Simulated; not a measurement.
**CHAlGa (quartet): from a generated start to a stationary point**

Where does this start of CHAlGa (quartet) end when it is relaxed?

Method: UKS PBE0/def2-TZVP; program: unnamed code, Gaussian basis.

## Step 1: The system as given

4 atoms, charge 0, spin multiplicity 4.

Atoms are counted from 1 here; the program's logs count them from 0.

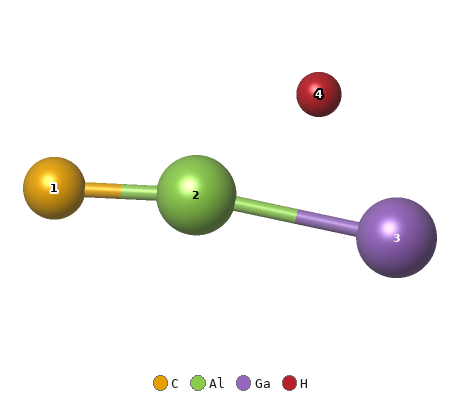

As it starts; carbon amber, aluminium green, gallium purple, hydrogen red; atoms are numbered from 1 in the order of the file.

Geometry (Å):

```xyz
4

C    -3.3429    0.6980    0.0045
Al   -1.4689    0.4559    0.0028
Ga    1.1404   -0.3208   -0.0020
H     0.2656    1.6663    0.0094
```

The start was built by rule and, where that kept it together, relaxed with GFN2-xTB. Sticks and bond lists go by distance. No spin-orbit coupling is included. 

## Step 2: The run

File in.yaml:

```yaml
crystal:
  periodic: [false, false, false]
  atoms:
    - {symbol: C, position_ang: [-3.342909, 0.697990, 0.004505]}
    - {symbol: Al, position_ang: [-1.468851, 0.455905, 0.002829]}
    - {symbol: Ga, position_ang: [1.140440, -0.320754, -0.002007]}
    - {symbol: H, position_ang: [0.265569, 1.666311, 0.009446]}
basis:
  gaussian: {orbitals: def2-TZVP}
magnetization: {spin_polarized: true, initial_magnetization: 3}
hamiltonian: {xc: pbe0}
relax: {f_tol: 0.004, max_steps: 80}
```

The run is started by

```console
dft run in.yaml --threads 1 --pin off --events-out ev --progress --plain --max-ram 2176MiB
```

The log of the run:

```text
Functional definition: PBE0
  name "PBE0"
  cite "Adamo & Barone, J. Chem. Phys. 110, 6158 (1999) doi:10.1063/1.478522"
  cite "Perdew, Burke & Ernzerhof, Phys. Rev. Lett. 77, 3865 (1996) doi:10.1103/PhysRevLett.77.3865"
  parent pbe
  parameter a = 0.25
  parameter kappa = 0.804
  parameter beta = 0.06672455060314922
  exchange = (1 - a)*pbe_x(kappa = kappa, mu = beta*pi^2/3) + a*exact_x
  correlation = pbe_c(beta = beta)
916 factors; their error is unknown
mean field evaluation 1: about -60002.4348 eV, gradient 3.4e1 eV
mean field evaluation 2: about -59915.2372 eV, gradient 7.8e1 eV
mean field evaluation 4: about -60009.8795 eV, gradient 8.0e0 eV
mean field evaluation 8: about -60010.5977 eV, gradient 2.8e-1 eV
mean field evaluation 16: about -60010.8061 eV, gradient 1.7e-3 eV
mean field evaluation 32: about -60009.9765 eV, gradient 4.1e0 eV
mean field -60010.80611480 eV, -2205.3564479337 hartree, gradient 8.0e-6 eV, S^2 3.771310; 3 other end points of the search recorded, 0 dependent functions left out
the calculation of the forces begins
reference -60010.80614355 eV, -2205.3564489900 hartree; 27, 24 occupied and 95, 98 virtual orbitals, 916 factors
relax step   1: F+E_penalty+E_count = -60010.80611480 eV  Δ(F+E_penalty+E_count) = +0.000e0 eV  max|allowed force component| = 1.591e0 eV/Å  Δτ_max = 0.0000 Å  (72 SCF iters, accepted)
these checks for a lower state are left out or cut short: starts, cluster_reference, orbital_swaps, neighbouring_geometries, increment
916 factors; their error is unknown
mean field -60011.06612517 eV, -2205.3660031386 hartree, gradient 1.7e-5 eV, S^2 3.772276; 0 other end points of the search recorded, 0 dependent functions left out
the calculation of the forces begins
reference -60011.06615313 eV, -2205.3660041660 hartree; 27, 24 occupied and 95, 98 virtual orbitals, 916 factors
relax step   2: F+E_penalty+E_count = -60011.06612517 eV  Δ(F+E_penalty+E_count) = -2.600e-1 eV  max|allowed force component| = 3.865e-1 eV/Å  Δτ_max = 0.1949 Å  (46 SCF iters, accepted)
these checks for a lower state are left out or cut short: starts, cluster_reference, orbital_swaps, neighbouring_geometries, increment
916 factors; their error is unknown
mean field -60011.17063261 eV, -2205.3698437160 hartree, gradient 2.2e-5 eV, S^2 3.776155; 0 other end points of the search recorded, 0 dependent functions left out
the calculation of the forces begins
reference -60011.17066054 eV, -2205.3698447424 hartree; 27, 24 occupied and 95, 98 virtual orbitals, 916 factors
relax step   3: F+E_penalty+E_count = -60011.17063261 eV  Δ(F+E_penalty+E_count) = -1.045e-1 eV  max|allowed force component| = 4.653e-1 eV/Å  Δτ_max = 0.1949 Å  (48 SCF iters, accepted)
these checks for a lower state are left out or cut short: starts, cluster_reference, orbital_swaps, neighbouring_geometries, increment
916 factors; their error is unknown
mean field -60011.19545841 eV, -2205.3707560471 hartree, gradient 2.0e-5 eV, S^2 3.779612; 0 other end points of the search recorded, 0 dependent functions left out
the calculation of the forces begins
reference -60011.19548621 eV, -2205.3707570688 hartree; 27, 24 occupied and 95, 98 virtual orbitals, 916 factors
relax step   4: F+E_penalty+E_count = -60011.19545841 eV  Δ(F+E_penalty+E_count) = -2.483e-2 eV  max|allowed force component| = 3.247e-1 eV/Å  Δτ_max = 0.1429 Å  (42 SCF iters, accepted)
these checks for a lower state are left out or cut short: starts, cluster_reference, orbital_swaps, neighbouring_geometries, increment
916 factors; their error is unknown
mean field evaluation 64: about -60010.9914 eV, gradient 1.1e0 eV
mean field -60011.20130827 eV, -2205.3709710256 hartree, gradient 1.3e-5 eV, S^2 3.779667; 0 other end points of the search recorded, 0 dependent functions left out
the calculation of the forces begins
reference -60011.20133600 eV, -2205.3709720446 hartree; 27, 24 occupied and 95, 98 virtual orbitals, 916 factors
relax step   5: F+E_penalty+E_count = -60011.20130827 eV  Δ(F+E_penalty+E_count) = -5.850e-3 eV  max|allowed force component| = 9.083e-2 eV/Å  Δτ_max = 0.0245 Å  (44 SCF iters, accepted)
these checks for a lower state are left out or cut short: starts, cluster_reference, orbital_swaps, neighbouring_geometries, increment
916 factors; their error is unknown
mean field -60011.20203299 eV, -2205.3709976585 hartree, gradient 1.4e-5 eV, S^2 3.779115; 0 other end points of the search recorded, 0 dependent functions left out
the calculation of the forces begins
reference -60011.20206069 eV, -2205.3709986765 hartree; 27, 24 occupied and 95, 98 virtual orbitals, 916 factors
relax step   6: F+E_penalty+E_count = -60011.20203299 eV  Δ(F+E_penalty+E_count) = -7.247e-4 eV  max|allowed force component| = 2.036e-2 eV/Å  Δτ_max = 0.0112 Å  (46 SCF iters, accepted)
these checks for a lower state are left out or cut short: starts, cluster_reference, orbital_swaps, neighbouring_geometries, increment
916 factors; their error is unknown
mean field -60011.20218206 eV, -2205.3710031367 hartree, gradient 1.4e-5 eV, S^2 3.778952; 0 other end points of the search recorded, 0 dependent functions left out
the calculation of the forces begins
reference -60011.20220975 eV, -2205.3710041544 hartree; 27, 24 occupied and 95, 98 virtual orbitals, 916 factors
relax step   7: F+E_penalty+E_count = -60011.20218206 eV  Δ(F+E_penalty+E_count) = -1.491e-4 eV  max|allowed force component| = 7.553e-3 eV/Å  Δτ_max = 0.0057 Å  (38 SCF iters, accepted)
these checks for a lower state are left out or cut short: starts, cluster_reference, orbital_swaps, neighbouring_geometries, increment
916 factors; their error is unknown
mean field -60011.20219078 eV, -2205.3710034575 hartree, gradient 1.9e-5 eV, S^2 3.778869; 0 other end points of the search recorded, 0 dependent functions left out
the calculation of the forces begins
reference -60011.20221848 eV, -2205.3710044752 hartree; 27, 24 occupied and 95, 98 virtual orbitals, 916 factors
relax step   8: F+E_penalty+E_count = -60011.20219078 eV  Δ(F+E_penalty+E_count) = -8.728e-6 eV  max|allowed force component| = 2.453e-3 eV/Å  Δτ_max = 0.0016 Å  (35 SCF iters, accepted)
916 factors; their error is unknown
mean field evaluation 96: about -60011.2022 eV, gradient 1.9e-5 eV
mean field -60011.20219078 eV, -2205.3710034575 hartree, gradient 1.9e-5 eV, S^2 3.778869; 2 other end points of the search recorded, 0 dependent functions left out
the calculation of the forces begins
reference -60011.20221848 eV, -2205.3710044752 hartree; 27, 24 occupied and 95, 98 virtual orbitals, 916 factors
Total energy: -60011.20221848 eV, -2205.3710044752 hartree
Atom 0 at    -3.122729     1.045067     0.006446 Å, force    -0.000743     0.000430     0.000003 eV/Å
Atom 1 at    -1.431571     0.089063     0.000734 Å, force     0.002431     0.001174     0.000006 eV/Å
Atom 2 at     1.219240    -0.005719    -0.000226 Å, force    -0.000772     0.000850     0.000005 eV/Å
Atom 3 at    -0.070691     1.371040     0.007818 Å, force    -0.000917    -0.002453    -0.000014 eV/Å
Dipole moment:     0.548720    -0.183571    -0.001132 e Å
```

It took 68 s on 1 thread of Intel Xeon Platinum 8488C, shared host; peak memory 0.31 GiB.

Step by step:

| step | energy from step 1 (eV) | largest force component (eV/Å) |
| --- | --- | --- |
| 1 | 0.0000 | 1.5908 |
| 2 | -0.2600 | 0.3865 |
| 3 | -0.3645 | 0.4653 |
| 4 | -0.3893 | 0.3247 |
| 5 | -0.3952 | 0.0908 |
| 6 | -0.3959 | 0.0204 |
| 7 | -0.3961 | 0.0076 |
| 8 | -0.3961 | 0.0025 |

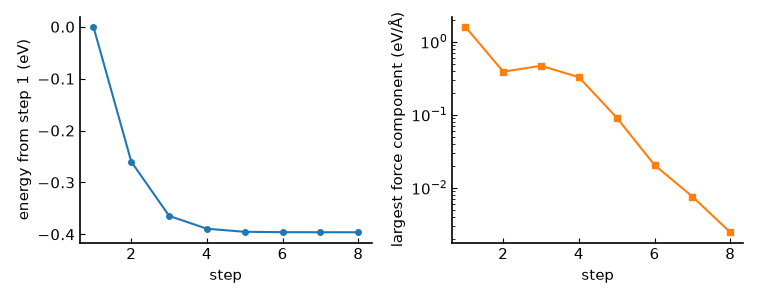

Energy and largest force along the relaxation.

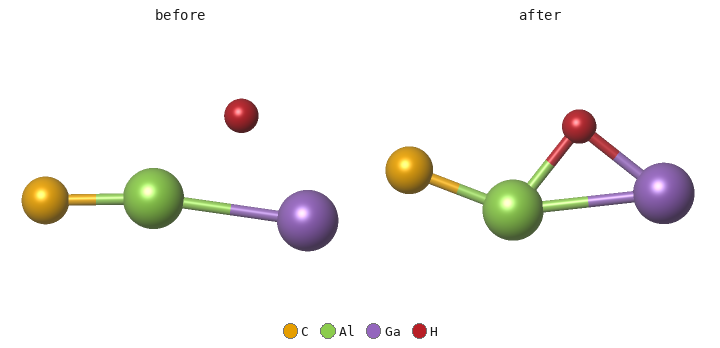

The geometry before (left) and after (right).

Close pairs (by a distance rule), those that changed most:

| bond | before (Å) | after (Å) | change (Å) |
| --- | --- | --- | --- |
| Ga3–H4 | 2.171 | 1.887 | -0.285 |
| Al2–H4 | 2.115 | 1.870 | -0.245 |
| Al2–Ga3 | 2.722 | 2.653 | -0.070 |
| C1–Al2 | 1.890 | 1.943 | +0.053 |

Mulliken charges at the end point, from the report:

| atom | value (e) |
| --- | --- |
| C1 | -0.25 |
| Al2 | 0.19 |
| Ga3 | 0.15 |
| H4 | -0.09 |

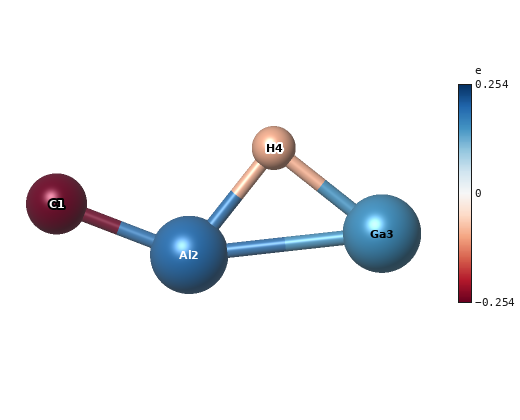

Mulliken charges at the end point, from the report, as colours on the atoms.

At the end: Bond lengths: C1–Al2 1.943 Å, Al2–Ga3 2.653 Å, Al2–H4 1.870 Å, Ga3–H4 1.887 Å. Angles: C1–Al2–Ga3 152.6°, C1–Al2–H4 107.2°, Ga3–Al2–H4 45.3°, Al2–Ga3–H4 44.8°, Al2–H4–Ga3 89.8°.

## Step 3: What came out

| quantity | value |
| --- | --- |
| steps | 8 |
| energy gained | 0.396 eV |
| shift from the start (rms) | 0.391 Å |
| total energy | -60011.2022 eV |
| dipole moment | 2.78 D |
| ⟨S²⟩ | 3.779 |

**Reading.** By distance, Al2–H4, Ga3–H4 formed. Ga3–H4 went from 2.171 to 1.887 Å. No vibrations were run, so this is a stationary point, not a proven minimum, and this spin need not be the ground state's.
